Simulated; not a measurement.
# H₃O+ (singlet): wave-function methods side by side at distance O1–H4 = 1.347 Å, 6-31G, part 2 of 2

Gaussian basis; 6-31G, core rule «outside noble gas», up to 1 orbitals frozen.

## (10) CASSCF and NEVPT2, 2 electrons in 2 orbitals

in.yaml

```yaml
crystal:
  periodic: [false, false, false]
  atoms:
    - {symbol: O, position_ang: [0.009349, 0.016313, -0.047198]}
    - {symbol: H, position_ang: [0.950223, 0.030586, 0.220030]}
    - {symbol: H, position_ang: [-0.474353, 0.825838, 0.212725]}
    - {symbol: H, position_ang: [-0.624266, -1.115372, 0.316436]}
basis:
  gaussian: {orbitals: 6-31G}
total_charge: 1
correlation: {method: sc_nevpt2, electrons: outside_noble_gas, active_space: {window: {electrons: 2, orbitals: 2}}}
```

Started as:

```sh
dft run in.yaml --threads 1 --pin off --events-out ev --progress --plain --max-ram 2393MiB
```

What it wrote:

```text
Functional definition: HF
  name "HF"
  cite "Fock, Z. Phys. 61, 126 (1930) doi:10.1007/BF01340294"
  parent pbe
  exchange = exact_x
  correlation = 0
171 factors; integrals over basis functions are off by at most 2.7e-4 eV
mean field evaluation 1: about -2067.5302 eV, gradient 5.9e1 eV
mean field evaluation 2: about -2067.5307 eV, gradient 5.9e1 eV
mean field evaluation 4: about -2073.6755 eV, gradient 1.5e0 eV
mean field evaluation 8: about -2073.6883 eV, gradient 7.6e-2 eV
mean field -2073.68832931 eV, -76.2066405057 hartree, gradient 1.4e-6 eV, S^2 0.000000; 0 other end points of the search recorded, 0 dependent functions left out
reference -2073.68832931 eV, -76.2066405057 hartree; 5, 5 occupied and 10, 10 virtual orbitals, 171 factors
state -2074.47849668 eV, -76.2356786211 hartree
state -2074.47849668 eV, -76.2356786211 hartree; corrected -2077.64498756 eV, -76.3520450145 hartree
Total energy: -2077.64498756 eV, -76.3520450145 hartree
```

Run time: 0.09 s. Hardware: 1 thread of Arm Neoverse V1, shared host.

From the report: 4 determinants; active occupations 1.96, 0.04.

## (11) CASSCF and MRCISD+Q, 8 electrons in 7 orbitals

Edit in.yaml of step 10 so:

```diff
@@ -10,2 +10,2 @@
 total_charge: 1
-correlation: {method: sc_nevpt2, electrons: outside_noble_gas, active_space: {window: {electrons: 2, orbitals: 2}}}
+correlation: {method: fic_mrcisd_q, electrons: outside_noble_gas, active_space: {window: {electrons: 8, orbitals: 7}, shells: [{species: H, l: s, shell: 1}, {species: O, l: s, shell: 2}, {species: O, l: p, shell: 2}]}}
```

Same command.

What it wrote, cut to the lines that bear on the results:

```text
Functional definition: HF
  name "HF"
  cite "Fock, Z. Phys. 61, 126 (1930) doi:10.1007/BF01340294"
  parent pbe
[...]
280 factors; integrals over basis functions are off by at most 2.2e-8 eV
[...]
mean field -2073.68833572 eV, -76.2066407413 hartree, gradient 1.4e-6 eV, S^2 0.000000; 0 other end points of the search recorded, 0 dependent functions left out
reference -2073.68833572 eV, -76.2066407413 hartree; 5, 5 occupied and 10, 10 virtual orbitals, 280 factors
state -2076.38128401 eV, -76.3056047658 hartree
contracted CI cycle   1: correlation 0.00000000 eV, 0.0000000000 hartree, residual 1.11e1 eV
contracted CI cycle   2: correlation -1.31200700 eV, -0.0482153681 hartree, residual 2.31e0 eV
contracted CI cycle   3: correlation -1.36908277 eV, -0.0503128636 hartree, residual 5.29e-1 eV
contracted CI cycle   4: correlation -1.37186126 eV, -0.0504149715 hartree, residual 1.19e-1 eV
contracted CI cycle   5: correlation -1.37201882 eV, -0.0504207618 hartree, residual 3.24e-2 eV
contracted CI cycle   6: correlation -1.37203012 eV, -0.0504211769 hartree, residual 8.63e-3 eV
contracted CI cycle   7: correlation -1.37203096 eV, -0.0504212077 hartree, residual 1.89e-3 eV
contracted CI cycle   8: correlation -1.37203100 eV, -0.0504212092 hartree, residual 3.76e-4 eV
state -2076.38128401 eV, -76.3056047658 hartree; corrected -2077.77613167 eV, -76.3568644715 hartree
Total energy: -2077.77613167 eV, -76.3568644715 hartree
Checks for a lower state left out: starts, orbital_swaps
```

It took 0.96 s on 1 thread of Arm Neoverse V1, shared host.

From the report: 625 determinants; active occupations 2.00, 1.98, 1.98, 1.96, 0.04, 0.02, 0.02.

## (12) CASSCF and NEVPT2, 8 electrons in 7 orbitals

in.yaml

```yaml
crystal:
  periodic: [false, false, false]
  atoms:
    - {symbol: O, position_ang: [0.009349, 0.016313, -0.047198]}
    - {symbol: H, position_ang: [0.950223, 0.030586, 0.220030]}
    - {symbol: H, position_ang: [-0.474353, 0.825838, 0.212725]}
    - {symbol: H, position_ang: [-0.624266, -1.115372, 0.316436]}
basis:
  gaussian: {orbitals: 6-31G}
total_charge: 1
correlation: {method: sc_nevpt2, electrons: outside_noble_gas, active_space: {window: {electrons: 8, orbitals: 7}, shells: [{species: H, l: s, shell: 1}, {species: O, l: s, shell: 2}, {species: O, l: p, shell: 2}]}}
```

Same command.

What it wrote:

```text
Functional definition: HF
  name "HF"
  cite "Fock, Z. Phys. 61, 126 (1930) doi:10.1007/BF01340294"
  parent pbe
  exchange = exact_x
  correlation = 0
280 factors; integrals over basis functions are off by at most 2.2e-8 eV
mean field evaluation 1: about -2067.5302 eV, gradient 5.9e1 eV
mean field evaluation 2: about -2067.5307 eV, gradient 5.9e1 eV
mean field evaluation 4: about -2073.6756 eV, gradient 1.5e0 eV
mean field evaluation 8: about -2073.6883 eV, gradient 7.6e-2 eV
mean field -2073.68833572 eV, -76.2066407413 hartree, gradient 1.4e-6 eV, S^2 0.000000; 0 other end points of the search recorded, 0 dependent functions left out
reference -2073.68833572 eV, -76.2066407413 hartree; 5, 5 occupied and 10, 10 virtual orbitals, 280 factors
state -2076.38128401 eV, -76.3056047658 hartree
state -2076.38128401 eV, -76.3056047658 hartree; corrected -2077.53829853 eV, -76.3481242651 hartree
Total energy: -2077.53829853 eV, -76.3481242651 hartree
Checks for a lower state left out: starts, orbital_swaps
```

Wall time 0.54 s (1 thread of Arm Neoverse V1, shared host).

From the report: 625 determinants; active occupations 2.00, 1.98, 1.98, 1.96, 0.04, 0.02, 0.02.

## (13) Full CI

Edit in.yaml of step 12 so:

```diff
@@ -10,2 +10,2 @@
 total_charge: 1
-correlation: {method: sc_nevpt2, electrons: outside_noble_gas, active_space: {window: {electrons: 8, orbitals: 7}, shells: [{species: H, l: s, shell: 1}, {species: O, l: s, shell: 2}, {species: O, l: p, shell: 2}]}}
+correlation: {method: fci, electrons: outside_noble_gas}
```

The command is unchanged.

What it wrote:

```text
Functional definition: HF
  name "HF"
  cite "Fock, Z. Phys. 61, 126 (1930) doi:10.1007/BF01340294"
  parent pbe
  exchange = exact_x
  correlation = 0
280 factors; integrals over basis functions are off by at most 2.2e-8 eV
mean field evaluation 1: about -2067.5302 eV, gradient 5.9e1 eV
mean field evaluation 2: about -2067.5307 eV, gradient 5.9e1 eV
mean field evaluation 4: about -2073.6756 eV, gradient 1.5e0 eV
mean field evaluation 8: about -2073.6883 eV, gradient 7.6e-2 eV
mean field -2073.68833572 eV, -76.2066407413 hartree, gradient 1.4e-6 eV, S^2 0.000000; 0 other end points of the search recorded, 0 dependent functions left out
1 core orbitals not correlated: weight in the atoms' cores, before any rotation towards them, 1.000 or more for the frozen orbitals, at most 0.000 for the correlated occupied ones
reference -2073.68833572 eV, -76.2066407413 hartree; 4, 4 occupied and 10, 10 virtual orbitals, 280 factors
state -2077.78504681 eV, -76.3571920969 hartree
Total energy: -2077.78504681 eV, -76.3571920969 hartree
```

It took 1.4 s on 1 thread of Arm Neoverse V1, shared host.

From the report: 501,761 determinants, symmetry A'.

## (14) How many determinants matter

Natural occupations of the FCI state about the gap (report; correlated orbitals 1 to 10): 1.987, 1.977, 1.971, 1.951, 0.045, 0.025, 0.023, 0.015, 0.003, 0.002. The count of effectively unpaired electrons, Σ n²(2 − n)², is 0.03; a single determinant of this spin has 0.

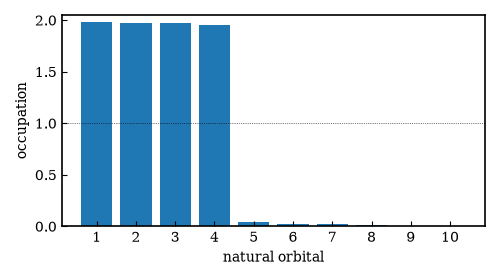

Natural occupations of the FCI state.

## (15) The ladder

The yardstick is full CI for this spin, exact in this basis with these frozen cores. Rows without a time come out of other runs: HF, MP2 and CCSD of CCSD(T), CCSDT of CCSDT(Q), CASSCF and MRCISD of the multireference runs.

Differences are taken before rounding.

| method | energy from the lowest RHF (kJ/mol) | from FCI (kJ/mol) | time |
| --- | --- | --- | --- |
| RHF | 0.0 | +395.3 |  |
| RMP2 | -368.8 | +26.4 |  |
| CISD | -371.9 | +23.4 | 0.18 s |
| RCCSD | -389.4 | +5.8 |  |
| RCCSD(T) | -393.5 | +1.7 | 0.12 s |
| BCCD(T) | -393.5 | +1.8 | 0.15 s |
| RCCSDT | -393.9 | +1.4 |  |
| CISDTQ | -394.6 | +0.7 | 0.45 s |
| RCCSDT(Q) | -395.3 | -0.1 | 0.36 s |
| RCCSDTQ | -395.2 | 0.0 | 1.6 s |
| CASSCF pair | -76.2 | +319.0 |  |
| NEVPT2 pair | -381.8 | +13.5 | 0.09 s |
| MRCISD pair | -380.0 | +15.2 |  |
| MRCISD+Q pair | -391.4 | +3.9 | 0.21 s |
| CASSCF valence | -259.8 | +135.4 |  |
| NEVPT2 valence | -371.5 | +23.8 | 0.54 s |
| MRCISD valence | -392.2 | +3.1 |  |
| MRCISD+Q valence | -394.4 | +0.9 | 0.96 s |
| FCI | -395.3 | 0 | 1.4 s |

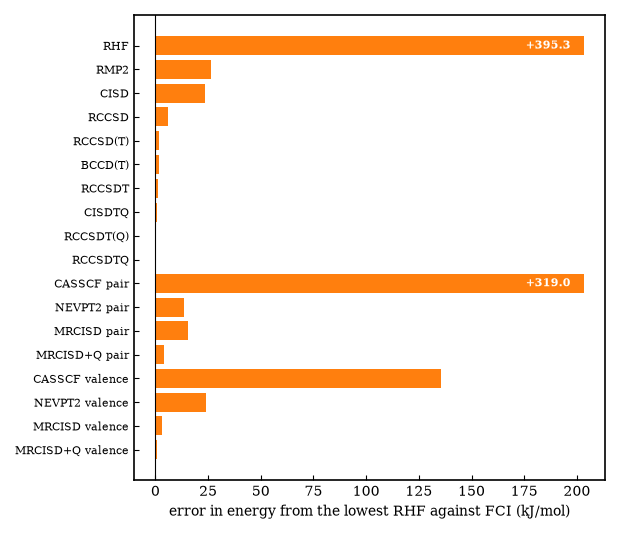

Error of each method against FCI. Bars with a number in them are cut short.

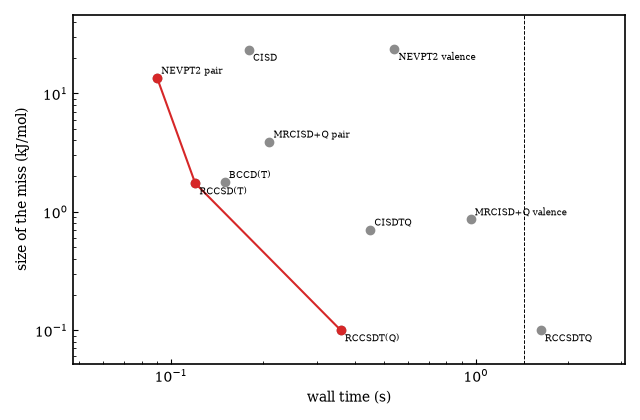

Accuracy for the time spent; red marks the levels that beat every quicker one drawn (of those quicker than the yardstick), and the dashed line is the time of FCI. Misses under 0.1 kJ/mol are drawn at that value. Times are from a shared host. Runs this short are mostly start-up, so their order is noise.

## (16) What came out

What follows sums up all 2 parts.

```
                         quantity                                                                                                   value
         FCI below the RHF energy                                                                                              -4.0967 eV
                    RMP2 from FCI                                                                                            +26.4 kJ/mol
                   RCCSD from FCI                                                                                             +5.8 kJ/mol
                RCCSD(T) from FCI                                                                                             +1.7 kJ/mol
               RCCSDT(Q) from FCI                                                                                             -0.1 kJ/mol
             NEVPT2 pair from FCI                                                                                            +13.5 kJ/mol
           MRCISD+Q pair from FCI                                                                                             +3.9 kJ/mol
          NEVPT2 valence from FCI                                                                                            +23.8 kJ/mol
levels within 1 kcal/mol (43 meV)  RCCSD(T), BCCD(T), RCCSDT, CISDTQ, RCCSDT(Q), RCCSDTQ, MRCISD+Q pair, MRCISD valence, MRCISD+Q valence
                    T1 diagnostic                                                                                                   0.013
   effectively unpaired electrons                                                                                                    0.03
```

**Reading.** RCCSD(T) misses by +1.7 kJ/mol, 0.4 % of the correlation energy. One determinant dominates. Of the multireference levels listed MRCISD+Q valence comes nearest in total energy (+0.9 kJ/mol), which doesn't show that its space is the better one. These misses are within one basis, not against nature.
